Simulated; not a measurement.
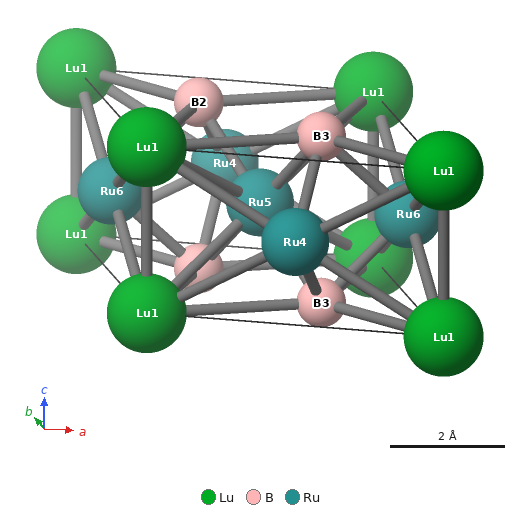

*The starting structure (ball-and-stick view of the cell of the calculation, seen slightly off an axis; atoms are numbered from 1 in the order of the input).*

# Run report: LuRu$_{3}$B$_{2}$, geometry relaxation (part 1 of 2)

System: LuRu$_{3}$B$_{2}$ (P6/mmm, 6 atoms in the cell).
Method: DFT PBEsol, scalar-relativistic, plane waves, PAW, no spin polarisation.

The structure derives from an entry of the Crystallography Open Database. Figures and captions count atoms from 1; the log counts them from 0 in places.

### What the program printed
```
Engine: dft, aarch64-unknown-linux-gnu
Pseudopotentials: kind: paw
Pseudopotential: Lu, paw, valence charge 25, recommended cutoff 420 eV (normal), Lu.paw
Pseudopotential: B, paw, valence charge 3, recommended cutoff 420 eV (normal), B.paw
Pseudopotential: Ru, paw, valence charge 16, recommended cutoff 420 eV (normal), Ru.paw
Functional definition: PBEsol
  exchange = pbesol_x
  correlation = pbesol_c
Crystal: 6 atoms, lattice volume = 79.097 Å³
Basis set: ecut = 420 eV, 1529 PW (Γ), exchange–correlation on 80×80×48 points (8 copies of the dense FFT grid, shifted against one another)
Bands: 48, of which v1, the nominal top of the filled ones, is band 40 counted from 1 (39 counted from 0)
Symmetry: 24 space group operations
Space group: P6/mmm (ITA 191), of the structure as read, at distance tolerance 4.3e-5 Å
k-points: 42 of 360
Non-local potential: Lu, projectors of the file, l = 0: 3, l = 1: 2, l = 2: 2, l = 3: 3
Non-local potential: B, projectors of the file, l = 0: 2, l = 1: 2, l = 2: 1
Non-local potential: Ru, projectors of the file, l = 0: 3, l = 1: 2, l = 2: 2, l = 3: 1
PAW form: soft (Blöchl's): semilocal exchange-correlation on the pseudo side does not see the compensation charge
PAW frozen core: Lu, regenerated for the run's functional, and the local potential with it (the file was generated under x = pbe(κ = 0.804, μ = 0.2195149727645171), c = pbe(β = 0.06672455060314922))
PAW frozen core: B, regenerated for the run's functional, and the local potential with it (the file was generated under x = pbe(κ = 0.804, μ = 0.2195149727645171), c = pbe(β = 0.06672455060314922))
PAW frozen core: Ru, regenerated for the run's functional, and the local potential with it (the file was generated under x = pbe(κ = 0.804, μ = 0.2195149727645171), c = pbe(β = 0.06672455060314922))
PAW one-centre angular grid: Lu, 590 points (default); XC on 64 Gauss nodes
PAW one-centre angular grid: B, 110 points (default); XC on 64 Gauss nodes
PAW one-centre angular grid: Ru, 590 points (default); XC on 64 Gauss nodes
Initial density: superposition of atomic densities (neutral atoms: chi_scale 0, normalization atom), corrected by the library's trained network
Initial wavefunctions: pseudopotential atomic-orbital guess
Functional: x = pbesol(κ = 0.804, μ = 0.12345679012345678), c = pbesol(β = 0.046)
SCF iter   1: F=—  HF=-32369.067197 eV  |F-HF|=—  |Δ(HF+E_count)|=         —  Δρ=8.25e-3  dr2=7.57e-2  ethr=1.77e-3  ⟨swp⟩=6.1  Hψ=8242  notcnv=0  defer=4
preconditioner: auto → Kerker (q_TF=auto, 2.728 Å⁻¹)  [metal: Δε(μ)=0.014 eV  Ē_g=9.188 eV  σ=0.050 eV  W_gap=0.15  n_scr=32 (ndim 8)  ℏωp=30.4 eV  f_vac=0.000  D(μ)=5.07/eV (n_scr^D=56)]
SCF iter   2: F=—  HF=-32369.050156 eV  |F-HF|=—  |Δ(HF+E_count)|=   1.70e-2  Δρ=3.77e-3  dr2=1.78e-2  ethr=9.58e-5  ⟨swp⟩=2.8  Hψ=4253  notcnv=0  defer=55
SCF iter   3: F=—  HF=-32369.047730 eV  |F-HF|=—  |Δ(HF+E_count)|=   2.43e-3  Δρ=9.84e-4  dr2=8.91e-4  ethr=2.25e-5  ⟨swp⟩=2.1  Hψ=2894  notcnv=0  defer=55
SCF iter   4: F=—  HF=-32369.047650 eV  |F-HF|=—  |Δ(HF+E_count)|=   7.96e-5  Δρ=4.20e-4  dr2=2.02e-4  ethr=1.13e-6  ⟨swp⟩=2.5  Hψ=3891  notcnv=0  defer=55
SCF iter   5: F=—  HF=-32369.047625 eV  |F-HF|=—  |Δ(HF+E_count)|=   2.54e-5  Δρ=2.97e-4  dr2=1.36e-4  ethr=2.55e-7  ⟨swp⟩=3.0  Hψ=3859  notcnv=0  defer=55
SCF iter   6: F=—  HF=-32369.047540 eV  |F-HF|=—  |Δ(HF+E_count)|=   8.48e-5  Δρ=1.04e-4  dr2=1.78e-5  ethr=1.72e-7  ⟨swp⟩=3.0  Hψ=3757  notcnv=0  defer=55
SCF iter   7: F=—  HF=-32369.047537 eV  |F-HF|=—  |Δ(HF+E_count)|=   3.06e-6  Δρ=3.37e-5  dr2=7.65e-7  ethr=2.26e-8  ⟨swp⟩=2.0  Hψ=3520  notcnv=0  defer=55
SCF iter   8: F=-32369.047537 eV  HF=-32369.047537 eV  |F-HF|=1.27e-8  |Δ(HF+E_count)|=   4.35e-7  Δρ=7.77e-6  dr2=3.37e-8  ethr=1.27e-10  ⟨swp⟩=11.2  Hψ=14884  notcnv=0
SCF 1 converged in 8 iterations: F = -32369.047537 eV  dr2 = 3.37e-8
  greatest PAW one-centre occupation: 0.999 electrons in one spin orbital (limit 2), on the Ru atom at site 5 (counted from 0), in its partial waves of l = 0
relax step   1: F+E_penalty+E_count = -32369.04753681 eV  Δ(F+E_penalty+E_count) = +0.000e0 eV  max|allowed force component| = 5.551e-17 eV/Å  Δτ_max = 0.0000 Å  P = -9.124 GPa  Ω = 79.097 Å³  (8 SCF iters, dr2 threshold 1.00e-7 eV, accepted)
Crystal: 6 atoms, lattice volume = 74.521 Å³
Basis set: ecut = 420 eV, 1457 PW (Γ), exchange–correlation on 80×80×48 points (8 copies of the dense FFT grid, shifted against one another)
Initial density: handed on by an earlier stage of this run
Initial wavefunctions: those handed on with the density
iter 1 solved again at ethr=4.94e-4 eV; its pass at ethr=3.10e-3 eV (dr2=3.90e-1 eV) is discarded
SCF iter   1: F=—  HF=-32369.175187 eV  |F-HF|=—  |Δ(HF+E_count)|=         —  Δρ=1.68e-2  dr2=3.93e-1  ethr=4.94e-4  ⟨swp⟩=2.2  Hψ=12640  notcnv=0
preconditioner: auto → Kerker (q_TF=auto, 2.755 Å⁻¹)  [metal: Δε(μ)=0.040 eV  Ē_g=9.470 eV  σ=0.050 eV  W_gap=0.42  n_scr=32 (ndim 8)  ℏωp=31.3 eV  f_vac=0.000  D(μ)=3.55/eV (n_scr^D=32)]
SCF iter   2: F=—  HF=-32369.125234 eV  |F-HF|=—  |Δ(HF+E_count)|=   5.00e-2  Δρ=9.44e-3  dr2=1.31e-1  ethr=4.94e-4  ⟨swp⟩=2.0  Hψ=2333  notcnv=0
SCF iter   3: F=—  HF=-32369.114043 eV  |F-HF|=—  |Δ(HF+E_count)|=   1.12e-2  Δρ=4.34e-3  dr2=1.42e-2  ethr=1.65e-4  ⟨swp⟩=2.1  Hψ=3363  notcnv=0
SCF iter   4: F=—  HF=-32369.112349 eV  |F-HF|=—  |Δ(HF+E_count)|=   1.69e-3  Δρ=1.83e-3  dr2=2.20e-3  ethr=1.80e-5  ⟨swp⟩=3.1  Hψ=4560  notcnv=0  defer=65
SCF iter   5: F=—  HF=-32369.111293 eV  |F-HF|=—  |Δ(HF+E_count)|=   1.06e-3  Δρ=2.00e-3  dr2=4.39e-3  ethr=2.79e-6  ⟨swp⟩=3.0  Hψ=4153  notcnv=0  defer=65
SCF iter   6: F=—  HF=-32369.110510 eV  |F-HF|=—  |Δ(HF+E_count)|=   7.83e-4  Δρ=4.55e-4  dr2=1.95e-4  ethr=2.79e-6  ⟨swp⟩=2.0  Hψ=3095  notcnv=0  defer=65
SCF iter   7: F=—  HF=-32369.110469 eV  |F-HF|=—  |Δ(HF+E_count)|=   4.06e-5  Δρ=4.57e-5  dr2=9.73e-7  ethr=2.47e-7  ⟨swp⟩=2.5  Hψ=3547  notcnv=0  defer=65
SCF iter   8: F=—  HF=-32369.110470 eV  |F-HF|=—  |Δ(HF+E_count)|=   1.17e-6  Δρ=2.26e-5  dr2=2.23e-7  ethr=7.59e-10  ⟨swp⟩=12.2  Hψ=13667  notcnv=0
SCF iter   9: F=-32369.110470 eV  HF=-32369.110470 eV  |F-HF|=1.23e-7  |Δ(HF+E_count)|=   1.18e-7  Δρ=1.27e-5  dr2=1.40e-7  ethr=2.82e-10  ⟨swp⟩=5.7  Hψ=8517  notcnv=0
SCF 2 converged in 9 iterations: F = -32369.110470 eV  dr2 = 1.40e-7
relax step   2: F+E_penalty+E_count = -32369.11047015 eV  Δ(F+E_penalty+E_count) = -6.293e-2 eV  max|allowed force component| = 5.551e-17 eV/Å  Δτ_max = 0.0000 Å  P = +4.958 GPa  Ω = 74.521 Å³  energy of the carried Pulay correction = +2.734e-3 eV  (9 SCF iters, dr2 threshold 6.00e-7 eV, accepted)
Crystal: 6 atoms, lattice volume = 76.091 Å³
Basis set: ecut = 420 eV, 1493 PW (Γ), exchange–correlation on 80×80×48 points (8 copies of the dense FFT grid, shifted against one another)
iter 1 solved again at ethr=5.35e-5 eV; its pass at ethr=3.10e-3 eV (dr2=4.23e-2 eV) is discarded
SCF iter   1: F=—  HF=-32369.149055 eV  |F-HF|=—  |Δ(HF+E_count)|=         —  Δρ=5.66e-3  dr2=4.29e-2  ethr=5.35e-5  ⟨swp⟩=2.0  Hψ=12094  notcnv=0
preconditioner: auto → Kerker (q_TF=auto, 2.745 Å⁻¹)  [metal: Δε(μ)=0.027 eV  Ē_g=9.314 eV  σ=0.050 eV  W_gap=0.29  n_scr=32 (ndim 8)  ℏωp=31.0 eV  f_vac=0.000  D(μ)=5.19/eV (n_scr^D=56)]
SCF iter   2: F=—  HF=-32369.143677 eV  |F-HF|=—  |Δ(HF+E_count)|=   5.38e-3  Δρ=3.11e-3  dr2=1.47e-2  ethr=5.35e-5  ⟨swp⟩=1.0  Hψ=2016  notcnv=0
SCF iter   3: F=—  HF=-32369.142273 eV  |F-HF|=—  |Δ(HF+E_count)|=   1.40e-3  Δρ=1.36e-3  dr2=1.38e-3  ethr=1.86e-5  ⟨swp⟩=2.0  Hψ=3272  notcnv=0
SCF iter   4: F=—  HF=-32369.142158 eV  |F-HF|=—  |Δ(HF+E_count)|=   1.15e-4  Δρ=8.43e-4  dr2=7.47e-4  ethr=1.74e-6  ⟨swp⟩=2.0  Hψ=3539  notcnv=0
SCF iter   5: F=—  HF=-32369.142056 eV  |F-HF|=—  |Δ(HF+E_count)|=   1.02e-4  Δρ=6.71e-4  dr2=5.29e-4  ethr=9.46e-7  ⟨swp⟩=2.0  Hψ=2958  notcnv=0
SCF iter   6: F=—  HF=-32369.141978 eV  |F-HF|=—  |Δ(HF+E_count)|=   7.79e-5  Δρ=3.17e-4  dr2=1.07e-4  ethr=6.69e-7  ⟨swp⟩=2.3  Hψ=3219  notcnv=0
SCF iter   7: F=—  HF=-32369.141965 eV  |F-HF|=—  |Δ(HF+E_count)|=   1.31e-5  Δρ=1.16e-4  dr2=1.27e-5  ethr=1.35e-7  ⟨swp⟩=2.0  Hψ=3268  notcnv=0
SCF iter   8: F=—  HF=-32369.141963 eV  |F-HF|=—  |Δ(HF+E_count)|=   2.03e-6  Δρ=3.60e-5  dr2=1.19e-6  ethr=1.61e-8  ⟨swp⟩=2.2  Hψ=3380  notcnv=0
SCF iter   9: F=-32369.141963 eV  HF=-32369.141963 eV  |F-HF|=2.24e-8  |Δ(HF+E_count)|=   1.95e-7  Δρ=4.50e-6  dr2=1.48e-8  ethr=7.59e-10  ⟨swp⟩=8.1  Hψ=11516  notcnv=0
SCF 3 converged in 9 iterations: F = -32369.141963 eV  dr2 = 1.48e-8
relax step   3: F+E_penalty+E_count = -32369.14196273 eV  Δ(F+E_penalty+E_count) = -3.149e-2 eV  max|allowed force component| = 1.280e-16 eV/Å  Δτ_max = 0.0000 Å  P = -0.383 GPa  Ω = 76.091 Å³  energy of the carried Pulay correction = +1.785e-3 eV  (9 SCF iters, dr2 threshold 6.00e-7 eV, accepted)
Crystal: 6 atoms, lattice volume = 75.983 Å³
Basis set: ecut = 420 eV, 1491 PW (Γ), exchange–correlation on 80×80×48 points (8 copies of the dense FFT grid, shifted against one another)
iter 1 solved again at ethr=3.90e-7 eV; its pass at ethr=3.10e-3 eV (dr2=3.08e-4 eV) is discarded
SCF iter   1: F=—  HF=-32369.142254 eV  |F-HF|=—  |Δ(HF+E_count)|=         —  Δρ=4.70e-4  dr2=3.06e-4  ethr=3.90e-7  ⟨swp⟩=2.0  Hψ=9185  notcnv=0
preconditioner: auto → Kerker (q_TF=auto, 2.746 Å⁻¹)  [metal: Δε(μ)=0.007 eV  Ē_g=9.342 eV  σ=0.050 eV  W_gap=0.08  n_scr=32 (ndim 8)  ℏωp=31.0 eV  f_vac=0.000  D(μ)=5.11/eV (n_scr^D=56)]
SCF iter   2: F=—  HF=-32369.142215 eV  |F-HF|=—  |Δ(HF+E_count)|=   3.96e-5  Δρ=2.39e-4  dr2=8.40e-5  ethr=3.88e-7  ⟨swp⟩=1.1  Hψ=2043  notcnv=0
SCF iter   3: F=—  HF=-32369.142202 eV  |F-HF|=—  |Δ(HF+E_count)|=   1.22e-5  Δρ=6.33e-5  dr2=3.94e-6  ethr=1.06e-7  ⟨swp⟩=2.0  Hψ=3607  notcnv=0
SCF iter   4: F=—  HF=-32369.142200 eV  |F-HF|=—  |Δ(HF+E_count)|=   2.54e-6  Δρ=4.16e-5  dr2=1.05e-6  ethr=4.99e-9  ⟨swp⟩=3.0  Hψ=3964  notcnv=0
iter 5 did not close the SCF: its close was put off for the readings that it lacked (scf_convergence_deferred on its scf_iter line)
SCF iter   5: F=-32369.142199 eV  HF=-32369.142199 eV  |F-HF|=2.08e-7  |Δ(HF+E_count)|=   4.68e-7  Δρ=1.45e-5  dr2=2.33e-7  ethr=1.33e-9  ⟨swp⟩=2.4  Hψ=3772  notcnv=0
SCF iter   6: F=-32369.142199 eV  HF=-32369.142199 eV  |F-HF|=2.10e-8  |Δ(HF+E_count)|=   4.61e-8  Δρ=4.52e-6  dr2=1.77e-8  ethr=2.94e-10  ⟨swp⟩=5.3  Hψ=10719  notcnv=0
SCF 4 converged in 6 iterations: F = -32369.142199 eV  dr2 = 1.77e-8
  greatest PAW one-centre occupation: 0.999 electrons in one spin orbital (limit 2), on the Ru atom at site 4 (counted from 0), in its partial waves of l = 0
relax step   4: F+E_penalty+E_count = -32369.14219930 eV  Δ(F+E_penalty+E_count) = -2.366e-4 eV  max|allowed force component| = 3.701e-17 eV/Å  Δτ_max = 0.0000 Å  P = -0.032 GPa  Ω = 75.983 Å³  energy of the carried Pulay correction = +1.851e-3 eV  (6 SCF iters, dr2 threshold 6.00e-7 eV, accepted)
Crystal: 6 atoms, lattice volume = 75.973 Å³
iter 1 solved again at ethr=4.12e-9 eV; its pass at ethr=3.10e-3 eV (dr2=3.25e-6 eV) is discarded
SCF iter   1: F=—  HF=-32369.142210 eV  |F-HF|=—  |Δ(HF+E_count)|=         —  Δρ=4.83e-5  dr2=3.09e-6  ethr=4.12e-9  ⟨swp⟩=3.0  Hψ=9794  notcnv=0
preconditioner: auto → Kerker (q_TF=auto, 2.746 Å⁻¹)  [metal: Δε(μ)=0.005 eV  Ē_g=9.341 eV  σ=0.050 eV  W_gap=0.05  n_scr=32 (ndim 8)  ℏωp=31.0 eV  f_vac=0.000  D(μ)=5.14/eV (n_scr^D=56)]
SCF iter   2: F=—  HF=-32369.142208 eV  |F-HF|=—  |Δ(HF+E_count)|=   2.33e-6  Δρ=2.70e-5  dr2=9.81e-7  ethr=3.92e-9  ⟨swp⟩=1.2  Hψ=2150  notcnv=0
SCF iter   3: F=—  HF=-32369.142208 eV  |F-HF|=—  |Δ(HF+E_count)|=   5.78e-8  Δρ=1.07e-5  dr2=8.70e-8  ethr=1.24e-9  ⟨swp⟩=2.1  Hψ=3318  notcnv=0
SCF iter   4: F=—  HF=-32369.142208 eV  |F-HF|=—  |Δ(HF+E_count)|=   1.02e-7  Δρ=6.01e-6  dr2=2.33e-8  ethr=1.10e-10  ⟨swp⟩=3.0  Hψ=4194  notcnv=0
SCF iter   5: F=—  HF=-32369.142208 eV  |F-HF|=—  |Δ(HF+E_count)|=   1.94e-9  Δρ=4.62e-6  dr2=2.20e-8  ethr=2.95e-11  ⟨swp⟩=2.0  Hψ=3664  notcnv=0
SCF iter   6: F=-32369.142208 eV  HF=-32369.142208 eV  |F-HF|=7.64e-10  |Δ(HF+E_count)|=   3.63e-9  Δρ=8.17e-7  dr2=8.41e-10  ethr=1.23e-11  ⟨swp⟩=5.3  Hψ=11189  notcnv=0
SCF 5 converged in 6 iterations: F = -32369.142208 eV  dr2 = 8.41e-10
relax step   5: F+E_penalty+E_count = -32369.14220773 eV  Δ(F+E_penalty+E_count) = -8.430e-6 eV  max|allowed force component| = 2.776e-17 eV/Å  Δτ_max = 0.0000 Å  P = +0.001 GPa  Ω = 75.973 Å³  energy of the carried Pulay correction = +1.858e-3 eV  (6 SCF iters, dr2 threshold 9.71e-9 eV, accepted)
Basis set: ecut = 420 eV, 1491 PW (Γ), exchange–correlation on 80×80×40 points (8 copies of the dense FFT grid, shifted against one another)
Initial wavefunctions: pseudopotential atomic-orbital guess (no wavefunctions were taken with the density)
iter 1 solved again at ethr=3.33e-7 eV; its pass at ethr=3.10e-3 eV (dr2=2.63e-4 eV) is discarded
SCF iter   1: F=—  HF=-32369.140419 eV  |F-HF|=—  |Δ(HF+E_count)|=         —  Δρ=9.13e-5  dr2=1.02e-6  ethr=3.33e-7  ⟨swp⟩=4.4  Hψ=16028  notcnv=0
preconditioner: auto → Kerker (q_TF=auto, 2.746 Å⁻¹)  [metal: Δε(μ)=0.005 eV  Ē_g=9.341 eV  σ=0.050 eV  W_gap=0.06  n_scr=32 (ndim 8)  ℏωp=31.0 eV  f_vac=0.000  D(μ)=5.14/eV (n_scr^D=56)]
SCF iter   2: F=—  HF=-32369.140413 eV  |F-HF|=—  |Δ(HF+E_count)|=   5.42e-6  Δρ=5.14e-5  dr2=4.54e-7  ethr=1.29e-9  ⟨swp⟩=3.3  Hψ=4911  notcnv=0
SCF iter   3: F=—  HF=-32369.140413 eV  |F-HF|=—  |Δ(HF+E_count)|=   1.07e-8  Δρ=2.72e-5  dr2=7.98e-8  ethr=5.74e-10  ⟨swp⟩=2.5  Hψ=3471  notcnv=0
SCF iter   4: F=—  HF=-32369.140413 eV  |F-HF|=—  |Δ(HF+E_count)|=   1.28e-8  Δρ=4.20e-6  dr2=7.99e-9  ethr=1.01e-10  ⟨swp⟩=2.5  Hψ=3740  notcnv=0
SCF iter   5: F=—  HF=-32369.140413 eV  |F-HF|=—  |Δ(HF+E_count)|=   1.43e-9  Δρ=1.26e-6  dr2=7.98e-10  ethr=1.01e-11  ⟨swp⟩=2.5  Hψ=4173  notcnv=0
SCF iter   6: F=—  HF=-32369.140413 eV  |F-HF|=—  |Δ(HF+E_count)|=  1.09e-10  Δρ=3.79e-7  dr2=6.84e-11  ethr=1.01e-12  ⟨swp⟩=2.1  Hψ=3627  notcnv=0
SCF iter   7: F=—  HF=-32369.140413 eV  |F-HF|=—  |Δ(HF+E_count)|=  7.28e-11  Δρ=1.18e-7  dr2=1.67e-11  ethr=1.00e-12  ⟨swp⟩=6.7  Hψ=10783  notcnv=0
SCF iter   8: F=-32369.140413 eV  HF=-32369.140413 eV  |F-HF|=7.28e-12  |Δ(HF+E_count)|=    0.00e0  Δρ=4.36e-8  dr2=2.51e-12  ethr=1.00e-12  ⟨swp⟩=5.0  Hψ=7974  notcnv=0
SCF 6 converged in 8 iterations: F = -32369.140413 eV  dr2 = 2.51e-12
relax step   6: F+E_penalty+E_count = -32369.14041343 eV  Δ(F+E_penalty+E_count) = +1.794e-3 eV  max|allowed force component| = 6.245e-17 eV/Å  Δτ_max = 0.0000 Å  P = -0.001 GPa  Ω = 75.973 Å³  stress off target by 1.52e-3 GPa  SCF on the basis re-selected at this cell (its energy is not comparable with the rows above)  (8 SCF iters)
```

Time and hardware: a run of the PBEsol cell relaxation behind this (6 atoms in its input) took 19 s of wall time on 4 threads of Arm Neoverse V2, with a peak memory of 0.52 GiB. Command: `dft run input.yaml --threads 4 --pin off --max-ram 8192MiB --backend cpu --events-out ev --progress --plain --runs-dir out`. The host was shared with other jobs. The program was a development build.
